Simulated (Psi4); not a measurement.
**NF3 (nitrogen trifluoride), step by step**

Aim: a geometry optimisation (SVWN-RPA/def2-TZVP), then the harmonic vibrations, then the energy (SCS-MP2/aug-cc-pVDZ) of NF3 (nitrogen trifluoride). 

The calculation is run with Psi4 1.11.

**The experiment to reproduce.**

NIST CCCBDB quotes, for the gas: dipole moment 0.23 D.

The results are compared with them further down.

## (1) Starting point

NF3: 4 atoms, total charge 0, spin state singlet. SMILES: `FN(F)F`. The coordinates come from a PBE0-D4/def2-TZVP relaxation. The run starts from this shape.

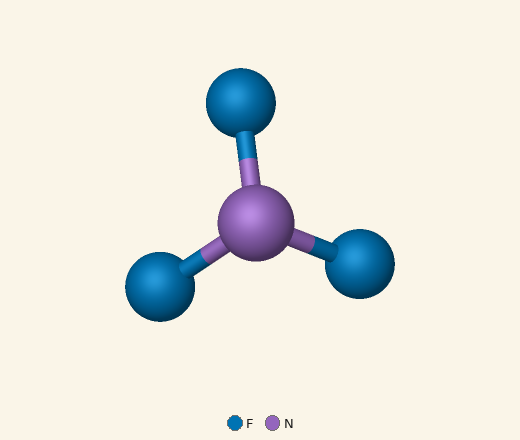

Viewed from a chosen angle; fluorine blue, nitrogen purple.

## (2) A structure relaxation at SVWN-RPA/def2-TZVP (density fitting) (run 1)

job.inp reads:

```
memory 1600 mb

molecule mol {
  0 1
  F      0.614010     0.000340     1.066930
  N      0.353420    -0.074150    -0.266250
  F     -0.636280    -1.006490    -0.312240
  F     -0.331150     1.080310    -0.488440
  symmetry c1
}

set globals {
  geom_maxiter 60
}

e_tot, wfn = optimize("svwn/def2-TZVP", return_wfn=True)
```

Command:

```console
$ psi4 -n 1 job.inp job.out
```

job.out:

```text
[...]
  Running in c1 symmetry.
[...]
  Nuclear repulsion =  134.276059580442933
[...]
  Multiplicity = 1
[...]
  Nalpha       = 17
  Nbeta        = 17
[...]
    Number of basis functions: 124
[...]
   @DF-RKS iter   1:  -352.58613217505672   -1.12185e-01   3.31275e-03 DIIS/ADIIS
[...]
   @DF-RKS iter   7:  -352.63015267818093   -1.76215e-12   1.40061e-09 DIIS
[...]
  @DF-RKS Final Energy:  -352.63015267818093
   => Energetics <=
    Nuclear Repulsion Energy =            133.7031984059719605
    One-Electron Energy =                -756.7532565476209356
    Two-Electron Energy =                 306.8054401077806688
    DFT Exchange-Correlation Energy =     -36.3855346443126564
    Empirical Dispersion Energy =           0.0000000000000000
    VV10 Nonlocal Energy =                  0.0000000000000000
    Total Energy =                       -352.6301526781809343
[...]
 Multipole Moments:
 ------------------------------------------------------------------------------------
     Multipole            Electronic (a.u.)      Nuclear  (a.u.)        Total (a.u.)
 ------------------------------------------------------------------------------------
 L = 1.  Multiply by 2.5417464519 to convert [e a0] to [Debye]
 Dipole X            :         -0.2448146            0.2656789            0.0208642
 Dipole Y            :          0.0514280           -0.0555035           -0.0040755
 Dipole Z            :          0.1844237           -0.2000909           -0.0156672
 Magnitude           :                                                    0.0264081
[...]
  -Total Gradient:
     Atom            X                  Y                   Z
    ------   -----------------  -----------------  -----------------
       1       -0.000053265075    -0.000157464062    -0.000047359011
       2        0.000106325387     0.000152951061    -0.000037420289
       3       -0.000073818343     0.000036968471     0.000230157159
       4       -0.000075293415    -0.000108234038    -0.000073313753
[...]
    Final optimized geometry and variables:
    Molecular point group: c1
    Full point group: C1
    Geometry (in Angstrom), charge = 0, multiplicity = 1:
    F            0.639829969849    -0.005281172280     1.052344565136
    N            0.383701814647    -0.080159937376    -0.288977620149
    F           -0.614149646191    -1.014377739139    -0.330891972451
    F           -0.308493824356     1.078742063075    -0.508457060065
    Psi4 run time: 0:00:22.42
[...]
```

Standard output:

```text
Optimizer: Optimization complete!
```

Wall time 24 s (1 thread of Intel Xeon Platinum 8259CL at 2.50GHz (Skylake/Cascade Lake), shared host); peak memory 0.35 GiB.

The path in brief:

```
step  energy from the first frame kept (eV)  largest force (eV/Å)
   0                                 0.0000                0.4385
   1                                -0.0027                0.1633
   2                                -0.0030                0.0150
   3                                -0.0029                0.0126
```

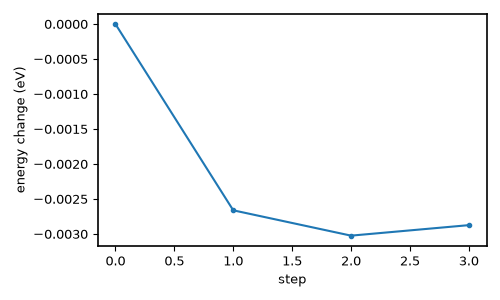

Energy along the run.

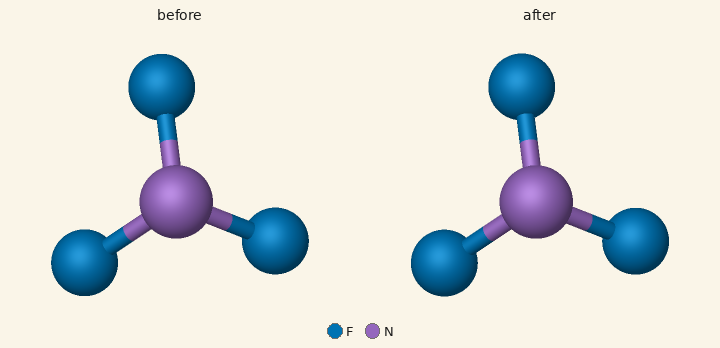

Before and after, at one scale.

After the run. Bond lengths: F1–N2 1.368 Å, N2–F3 1.368 Å, N2–F4 1.368 Å. Angles: F1–N2–F3 101.8°, F1–N2–F4 101.9°, F3–N2–F4 101.8°.

## (3) Vibrational wavenumbers at SVWN-RPA/def2-TZVP (density fitting) (run 2)

f3n.xyz reads:

```xyz
4
F3N
F      0.614964    -0.000061     1.071078
N      0.358836    -0.074940    -0.270245
F     -0.639016    -1.009158    -0.312159
F     -0.333360     1.083962    -0.489724
```

job.py reads:

```python
import psi4

psi4.set_memory(1600000000)
psi4.set_num_threads(1)
psi4.core.set_output_file('run.log', False)

with open('f3n.xyz') as f:
    atoms = ''.join(f.readlines()[2:])
mol = psi4.geometry('0 1\n' + atoms + '')

psi4.set_options({
    't': 400.0,
    'rotational_symmetry_number': 3,
})

e_tot = psi4.frequency('svwn/def2-TZVP', molecule=mol)
print('E =', round(e_tot, 9))
for k in ('ZPVE', 'ENTHALPY', 'GIBBS FREE ENERGY'):
    print(f'{k}: {psi4.variable(k):.8f} Eh')
```

Command:

```console
$ python job.py
```

run.log:

```text
[...]
  Running in c1 symmetry.
[...]
  Nuclear repulsion =  133.703161860583720
[...]
  Multiplicity = 1
[...]
  Nalpha       = 17
  Nbeta        = 17
[...]
    Number of basis functions: 124
[...]
   @DF-RKS iter   1:  -352.58577963487971   -1.38968e-01   3.32652e-03 ADIIS/DIIS
[...]
  -Total Gradient:
     Atom            X                  Y                   Z
    ------   -----------------  -----------------  -----------------
       1       -0.000052936554    -0.000157136401    -0.000046894098
       2        0.000106715644     0.000152917015    -0.000037903800
       3       -0.000074408384     0.000036926328     0.000229985832
       4       -0.000075511249    -0.000108086430    -0.000073102792
[...]
   @DF-RKS iter  10:  -352.63015269570326   -1.39835e-11   4.60551e-09 DIIS
[...]
    Orbital Energies [Eh]
    ---------------------
    Doubly Occupied:
       1A    -24.193984     2A    -24.193943     3A    -24.193901
       4A    -14.172013     5A     -1.300735     6A     -1.167332
       7A     -1.167192     8A     -0.777581     9A     -0.614817
      10A     -0.614736    11A     -0.552978    12A     -0.465855
      13A     -0.465758    14A     -0.420314    15A     -0.420204
      16A     -0.403297    17A     -0.334546
[...]
  @DF-RKS Final Energy:  -352.63015269570326
   => Energetics <=
    Nuclear Repulsion Energy =            133.7031618605837195
    One-Electron Energy =                -756.7531841724965034
    Two-Electron Energy =                 306.8054032233743555
    DFT Exchange-Correlation Energy =     -36.3855336071647955
    Empirical Dispersion Energy =           0.0000000000000000
    VV10 Nonlocal Energy =                  0.0000000000000000
    Total Energy =                       -352.6301526957032593
[...]
  ==> Harmonic Vibrational Analysis <==
[...]
  Freq [cm^-1]                 487.3778            488.5391            655.2867
[...]
  IR activ [km/mol]             2.4373              2.4169              1.6837
[...]
  Freq [cm^-1]                 874.1315            875.0351           1053.2783
[...]
  IR activ [km/mol]            262.0819            262.6391            40.5382
[...]
  Total E_0, Enthalpy at 0 [K]                                                         -352.62005210 [Eh]
[...]
  Total H, Enthalpy at  400.00 [K]                                                     -352.61327399 [Eh]
[...]
  Total G, Gibbs energy at  400.00 [K]                                                 -352.65558350 [Eh]
[...]
```

Standard output:

```text
Warning: used thermodynamics relations inappropriate for low-frequency modes: ['487.3778' '488.5391']
E = -352.630152696
ZPVE: 0.01010059 Eh
ENTHALPY: -352.61327399 Eh
GIBBS FREE ENERGY: -352.65558350 Eh
```

It took 2 min on 1 thread of Intel Xeon Platinum 8259CL at 2.50GHz (Skylake/Cascade Lake), shared host; peak memory 0.41 GiB.

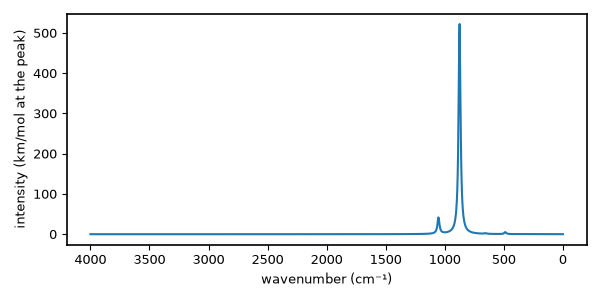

Harmonic infrared spectrum, unscaled, lines broadened by 10 cm⁻¹.

## (4) The energy at SCS-MP2/aug-cc-pVDZ (density fitting) (run 3)

job.py reads:

```python
import psi4

psi4.set_memory(1600000000)
psi4.set_num_threads(1)
psi4.core.set_output_file('f3n.out', False)

mol = psi4.geometry("""
0 1
F      0.614964    -0.000061     1.071078
N      0.358836    -0.074940    -0.270245
F     -0.639016    -1.009158    -0.312159
F     -0.333360     1.083962    -0.489724
symmetry c1
""")

options = {'basis': 'aug-cc-pVDZ', 'freeze_core': 'true'}
psi4.set_options(options)

energy_value = psi4.energy('scs-mp2')
print('E =', round(energy_value, 9))
```

Command:

```console
$ python job.py
```

f3n.out:

```text
[...]
  Running in c1 symmetry.
[...]
  Nuclear repulsion =  133.703161860583720
[...]
  Multiplicity = 1
[...]
  Nalpha       = 17
  Nbeta        = 17
[...]
    Number of basis functions: 92
[...]
   @RHF iter   1:  -352.43934483462283   -5.56189e-01   6.54127e-03 ADIIS/DIIS
[...]
   @RHF iter  12:  -352.58894107797926   -3.92220e-12   6.57415e-09 DIIS
[...]
    Orbital Energies [Eh]
    ---------------------
    Doubly Occupied:
       1A    -26.405107     2A    -26.405072     3A    -26.405013
       4A    -15.918434     5A     -1.805392     6A     -1.666350
       7A     -1.666204     8A     -1.127709     9A     -0.857570
      10A     -0.857442    11A     -0.849823    12A     -0.744890
      13A     -0.744756    14A     -0.686776    15A     -0.686664
      16A     -0.684260    17A     -0.561901
[...]
  @RHF Final Energy:  -352.58894107797926
   => Energetics <=
    Nuclear Repulsion Energy =            133.7031618605837195
    One-Electron Energy =                -756.4374792832024923
    Two-Electron Energy =                 270.1453763446395442
    Total Energy =                       -352.5889410779792570
[...]
 Multipole Moments:
 ------------------------------------------------------------------------------------
     Multipole            Electronic (a.u.)      Nuclear  (a.u.)        Total (a.u.)
 ------------------------------------------------------------------------------------
 L = 1.  Multiply by 2.5417464519 to convert [e a0] to [Debye]
 Dipole X            :         -0.1431322            0.2656791            0.1225468
 Dipole Y            :          0.0302045           -0.0555035           -0.0252990
 Dipole Z            :          0.1078524           -0.2000912           -0.0922388
 Magnitude           :                                                    0.1554534
[...]
	SCS-MP2 Total Energy (a.u.)        :  -353.35584226992916
	SOS-MP2 Total Energy (a.u.)        :  -353.34118630367186
	SCSN-MP2 Total Energy (a.u.)       :  -352.97185187148341
[...]
	SOS-PI-MP2 Total Energy (a.u.)     :  -353.39905132103286
[...]
	MP2 Total Energy (a.u.)            :  -353.38515420244363
[...]
```

On the terminal:

```text
E = -353.35584227
```

It took 12 s on 1 thread of Intel Xeon Platinum 8259CL at 2.50GHz (Skylake/Cascade Lake), shared host; peak memory 0.48 GiB.

## (5) Summary of results

| quantity | value |
| --- | --- |
| run 1, SVWN-RPA/def2-TZVP: total energy at the end | -352.63015 Eh |
| run 1, SVWN-RPA/def2-TZVP: dipole moment | 0.07 D |
| run 1, SVWN-RPA/def2-TZVP: HOMO energy | -9.10 eV |
| run 1, SVWN-RPA/def2-TZVP: LUMO energy | -1.78 eV |
| run 1, SVWN-RPA/def2-TZVP: HOMO–LUMO gap | 7.32 eV |
| run 2, SVWN-RPA/def2-TZVP: lowest harmonic wavenumber | 487 cm⁻¹ |
| run 2, SVWN-RPA/def2-TZVP: highest harmonic wavenumber | 1053 cm⁻¹ |
| run 2, SVWN-RPA/def2-TZVP: zero-point energy | 26.5 kJ/mol |
| run 2, SVWN-RPA/def2-TZVP: ideal-gas entropy at 400 K (symmetry number 3 as used) | 66.4 cal/(mol K) |
| run 3, SCS-MP2/aug-cc-pVDZ: total energy | -353.35584 Eh |
| run 3, SCS-MP2/aug-cc-pVDZ: HOMO energy (Hartree–Fock orbitals) | -15.29 eV |
| run 3, SCS-MP2/aug-cc-pVDZ: LUMO energy (Hartree–Fock orbitals) | 2.98 eV |
| run 3, SCS-MP2/aug-cc-pVDZ: HOMO–LUMO gap (Hartree–Fock orbitals) | 18.27 eV |
| run 3, SCS-MP2/aug-cc-pVDZ: correlation energy (4 core orbitals frozen) | -766.9 mEh |

**Reading.** The optimisation (run 1, SVWN-RPA/def2-TZVP) took 4 steps and changed the energy by -0.003 eV. All 6 modes (run 2, SVWN-RPA/def2-TZVP) are real, so the shape is a minimum at this level. At SVWN-RPA/def2-TZVP: Experiment gives 0.23 D for the dipole moment (NIST CCCBDB), so the computed value is 0.16 D (71 %) too low.
